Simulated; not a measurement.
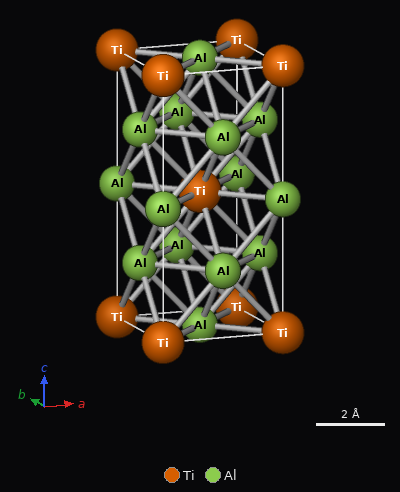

Figure 1. The structure (ball-and-stick view of the cell 2 times as large as that of the calculation, set on its symmetry axes, seen slightly off an axis). Near neighbours in the crystal (not all of them lie inside the picture): Ti has 12 Al at 2.67 to 2.76 Å; Al has 8 Al at 2.67 to 2.76 Å and 4 Ti at 2.67 to 2.76 Å.

TiAl3: single-point calculation

- system: TiAl3 (I4/mmm, 4 atoms in the cell)
- method: DFT LDA, scalar-relativistic, plane waves, PAW, PAW set soft_1, no spin polarisation

The structure derives from a Materials Project entry.

## The input
```yaml
crystal:
  lattice:
    - [-1.8884762108, 1.8884762108, 4.0192439194]
    - [1.8884762108, -1.8884762108, 4.0192439194]
    - [1.8884762108, 1.8884762108, -4.0192439194]
  atoms:
    - { symbol: Ti, position: [0.0, 0.0, 0.0] }
    - { symbol: Al, position: [0.5, 0.5, 0.0] }
    - { symbol: Al, position: [0.75, 0.25, 0.5] }
    - { symbol: Al, position: [0.25, 0.75, 0.5] }
basis:
  ecutwfc: 520.0
kpoints:
  mp_grid: { grid: [16, 16, 16] }
hamiltonian:
  xc: lda
  pseudopotentials: { kind: paw, paw: { folder: soft_1 } }
scf:
  occupations: { method: gaussian, width: 0.15 }
output:
  forces: true
  stress: true
  eigenvalues: true
  write_density: true
  write_potential: true
  elf: true
  volumetric_format: npy
```

Launch command:
```bash
dft run input.yaml --threads 2 --pin off --max-ram 4096MiB --backend cpu --events-out ev --progress --plain --runs-dir out
```

## What the program printed
```
Warning: [file] the record states the generating functional pbe (its physics header spells it `PBE`), which answers neither for hamiltonian.xc's functional nor for the lda family's — results may be inconsistent (PPs are generated against a specific XC)
Warning: [file] the record states the generating functional pbe (its physics header spells it `PBE`), which answers neither for hamiltonian.xc's functional nor for the lda family's — results may be inconsistent (PPs are generated against a specific XC)
Engine: dft, aarch64-unknown-linux-gnu
Pseudopotentials: kind: paw
Pseudopotential: Ti, paw, valence charge 12, recommended cutoff 420 eV (normal), [file]
Pseudopotential: Al, paw, valence charge 3, recommended cutoff 420 eV (normal), [file]
Functional definition: SPW92
  exchange = slater_x
  correlation = pw_c
Crystal: 4 atoms, lattice volume = 57.336 Å³
Basis set: ecut = 520 eV, 1523 PW (Γ)
Bands: 15, of which v1, the nominal top of the filled ones, is band 11 counted from 1 (10 counted from 0)
Symmetry: 16 space group operations
Space group: I4/mmm (ITA 139), of the structure as read, at distance tolerance 3.9e-5 Å
k-points: 349 of 4096
Non-local potential: Ti, projectors of the file, l = 0: 3, l = 1: 2, l = 2: 3, l = 3: 1
Non-local potential: Al, projectors of the file, l = 0: 2, l = 1: 2, l = 2: 1
PAW form: soft (Blöchl's): semilocal exchange-correlation on the pseudo side does not see the compensation charge
PAW frozen core: Ti, regenerated for the run's functional, and the local potential with it (the file was generated under x = pbe(κ = 0.804, μ = 0.2195149727645171), c = pbe(β = 0.06672455060314922))
PAW frozen core: Al, regenerated for the run's functional, and the local potential with it (the file was generated under x = pbe(κ = 0.804, μ = 0.2195149727645171), c = pbe(β = 0.06672455060314922))
PAW one-centre angular grid: Ti, 590 points (default); XC on 64 Gauss nodes
PAW one-centre angular grid: Al, 110 points (default); XC on 64 Gauss nodes
Initial density: superposition of atomic densities (chi_scale 0.1, normalization cell, long waves kept (reshape's long-wave potential 0.00 eV rms))
Initial wavefunctions: pseudopotential atomic-orbital guess
Functional: x = slater, c = lda
SCF iter   1: F=—  HF=-3990.891971 eV  |F-HF|=—  |Δ(HF+E_count)|=         —  Δρ=3.02e-2  dr2=6.17e-1  ethr=3.10e-3  ⟨swp⟩=5.3  Hψ=27373  notcnv=0
preconditioner: auto → Kerker (q_TF=auto, 2.308 Å⁻¹)  [metal: Δε(μ)=0.005 eV  Ē_g=5.819 eV  σ=0.150 eV  W_gap=0.02  n_scr=10 (ndim 8)  ℏωp=17.7 eV  f_vac=0.000  D(μ)=1.95/eV (n_scr^D=14)]
SCF iter   2: F=—  HF=-3990.640725 eV  |F-HF|=—  |Δ(HF+E_count)|=   2.51e-1  Δρ=1.91e-2  dr2=2.77e-1  ethr=2.94e-3  ⟨swp⟩=2.0  Hψ=9286  notcnv=0  defer=1
SCF iter   3: F=—  HF=-3990.487775 eV  |F-HF|=—  |Δ(HF+E_count)|=   1.53e-1  Δρ=2.20e-3  dr2=2.61e-3  ethr=1.32e-3  ⟨swp⟩=2.8  Hψ=8907  notcnv=0  defer=2
SCF iter   4: F=—  HF=-3990.486516 eV  |F-HF|=—  |Δ(HF+E_count)|=   1.26e-3  Δρ=5.70e-4  dr2=1.38e-4  ethr=1.24e-5  ⟨swp⟩=2.6  Hψ=8865  notcnv=0  defer=2
SCF iter   5: F=—  HF=-3990.486451 eV  |F-HF|=—  |Δ(HF+E_count)|=   6.51e-5  Δρ=1.11e-4  dr2=9.73e-6  ethr=6.59e-7  ⟨swp⟩=2.0  Hψ=7789  notcnv=0  defer=2
SCF iter   6: F=—  HF=-3990.486445 eV  |F-HF|=—  |Δ(HF+E_count)|=   5.67e-6  Δρ=1.72e-5  dr2=1.44e-7  ethr=4.63e-8  ⟨swp⟩=2.1  Hψ=6348  notcnv=0  defer=5
SCF iter   7: F=-3990.486445 eV  HF=-3990.486445 eV  |F-HF|=3.86e-9  |Δ(HF+E_count)|=   2.69e-8  Δρ=3.37e-6  dr2=5.49e-9  ethr=4.76e-10  ⟨swp⟩=7.1  Hψ=29962  notcnv=0
SCF 1 converged in 7 iterations: F = -3990.486445 eV  dr2 = 5.49e-9
  greatest PAW one-centre occupation: 0.998 electrons in one spin orbital (limit 2), on the Ti atom at site 0 (counted from 0), in its partial waves of l = 0
SCF converged after 7 iterations
Free energy (F): -3990.486445 eV
Harris-Foulkes:  -3990.486445 eV  (|F-HF|=3.86e-9)
Internal energy: -3990.464541 eV  (E = F + TS)
E sigma→0 (E₀):  -3990.475493 eV
Entropy (-TS):   -0.021904 eV (-5.476 meV/atom)
Fermi energy:    10.477652 eV
--- Per-component energies (eV) ---
  E_band       = -130.991880
  E_kinetic    = 357.808866
  E_local      = -1205.929087  (includes V_loc(G=0)·N_el)
  E_nonlocal   = 99.961269
  E_hartree    = 521.986372
  E_xc         = -231.504868
  E_vxc        = -238.778113  (∫ρ·V_xc dr)
  E_paw        = -2331.258337  (= ΣΔE_a)
  E_vpaw       = -188.025302  (= ΣTr[D̂ρ^β])
  E_aug_tail   = -0.000023  (compensation charges beyond the density's cutoff)
  E_ewald      = -1202.021833
  E_core_change = 0.493100  (= ΣΔE_core)
  E_smearing   = -0.021904  (= −TS)
  E_closure    = 0.000000  (closes the sum)
  Σ components = -3990.486445   (vs F -3990.486445, Δ=0.00e0)
--- Forces (eV/Å), atoms counted from 1 ---
  atom   1  Ti     0.00000000     0.00000000    -0.00000000
  atom   2  Al     0.00000000     0.00000000     0.00000000
  atom   3  Al     0.00000000     0.00000000     0.00000000
  atom   4  Al     0.00000000     0.00000000     0.00000000
  max |Σ_I F_I| component: 3.47e-18 eV/Å
--- Stress (GPa, compression-positive) ---
        3.673987       0.000000       0.000000
        0.000000       3.673987       0.000000
        0.000000       0.000000      14.288805
  P = ⅓ Tr σ = 7.2123 GPa (72.123 kbar)
--- Band table (eV; the first three rows and the last of 349) ---
  k-point 0: bands = ["-45.1382", "-21.8017", "-21.8017", "-21.7110", "-0.0680", "7.9050", "8.1721", "8.7822", "8.9656", "8.9656", "11.2778", "12.1648", "12.1648", "12.7711", "13.1795"]
  k-point 1: bands = ["-45.1380", "-21.8032", "-21.8029", "-21.7109", "0.0163", "7.9737", "7.9941", "8.7013", "8.7308", "9.1299", "10.8510", "12.2651", "12.3369", "12.6283", "13.4293"]
  k-point 2: bands = ["-45.1377", "-21.8071", "-21.8062", "-21.7104", "0.2672", "7.6696", "8.1680", "8.1895", "8.5021", "9.3941", "10.0295", "12.4242", "12.4899", "12.5425", "13.8651"]
  k-point 348: bands = ["-45.1380", "-21.8023", "-21.8023", "-21.7175", "1.8486", "2.6636", "8.0908", "9.3140", "9.3140", "10.1907", "11.1538", "11.1538", "11.4713", "13.7940", "15.8217"]
```

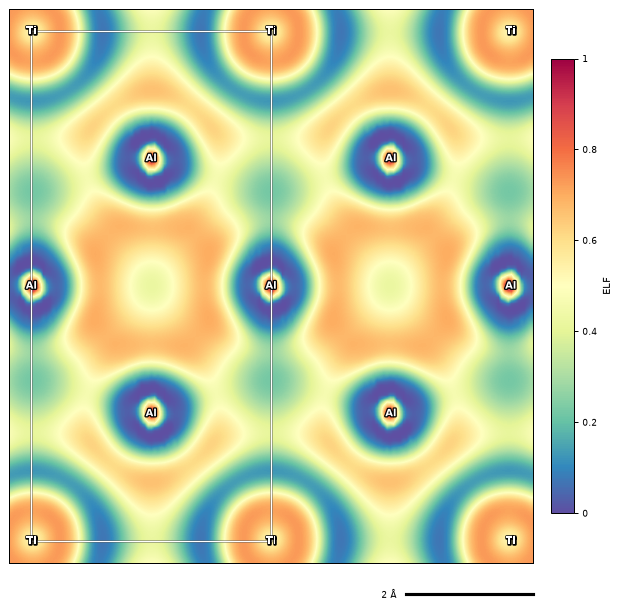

Figure 2. Electron localisation function on the (010) plane of the conventional cell. Al–Al (2.76 Å): the ELF peaks at about 0.65 between the atoms. The strong features right at Ti lie inside the PAW spheres (semicore, d or f shells) and say nothing about bonding. In a PAW calculation such maps are meaningful between the atoms, not at the nuclei.

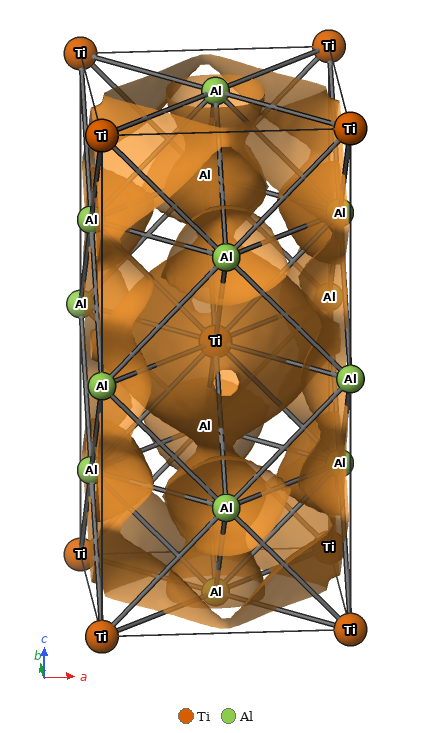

Figure 3. Isosurface of the electron localisation function at 0.45 (orange), seen at an oblique angle. Core shells and regions of very low density are left out. Sticks mark near contacts. The outline is the cell set on symmetry axes. Values along the shortest contacts: Ti–Al (2.67 Å): the ELF is about 0.35 at the midpoint, which marks metallic bonding. Al–Al (2.67 Å): the ELF peaks at about 0.70 between the atoms.

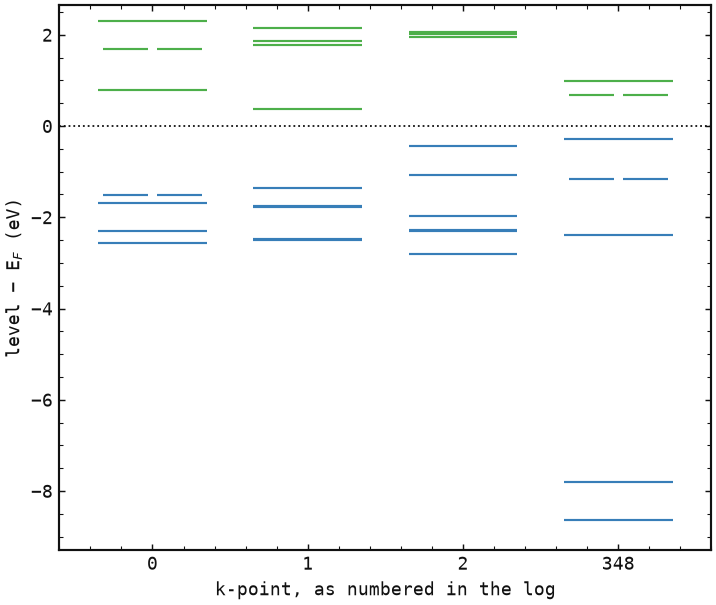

Figure 4. Kohn–Sham levels near the Fermi level (dotted) at the few k-points that the log prints; levels within 0.02 eV of each other stand side by side. The system is metallic on the full mesh.

## Key numbers

```tsv
quantity	value
outcome	converged
space group (tolerance 0.01 Å)	I4/mmm (139)
electrons treated	21
free energy	−3990.4864 eV
Fermi energy	10.478 eV
gap on the k-point mesh	none (metallic)
pressure	7.21 GPa
largest force (length of the vector)	under 0.001 eV/Å
hardware	2 threads of Arm Neoverse N1, 98 GiB of memory available, shared host
wall time	32 s (CPU time 62 s)
peak memory	0.58 GiB
```

Warnings of the run: the PAW datasets were made with another functional.
